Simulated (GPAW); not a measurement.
# Bands of Li₂NH along high-symmetry lines

Li₂NH (space group R3m, No. 160), a = 3.603 Å and c = 9.097 Å. The plot shows bands calculated in GPAW with the LDA functional (a plane-wave cutoff of 600 eV). Dots are the computed points. Zero is the top of the valence band.

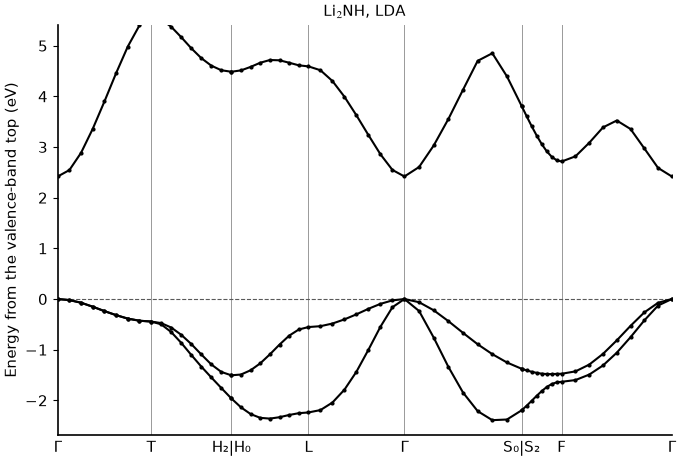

## Exercises

1. Where on the path does the valence band peak?
2. Where is the bottom of the conduction band?
3. Is the gap on this path direct, and how large is it?

## Answers

1. At Γ.
2. At Γ.
3. Direct, 2.42 eV.

Gaps from LDA tend to fall short of measured ones, often by a third or more. Whether Li₂NH takes this structure at room conditions isn't tested here.

Wall times in the study that this comes from, which may hold more runs than are used here (GPAW, LDA, Li2HN, 4 atoms, cutoff 600 eV), all on 4 MPI ranks of Arm Neoverse V2, shared host:

| run | k-mesh | wall time |
| --- | --- | --- |
| SCF | 8×8×8 | 6.5 s |
| bands | – | 5 s |

Each time is that of one step. Some steps read the files of earlier runs, which need not all be listed here.
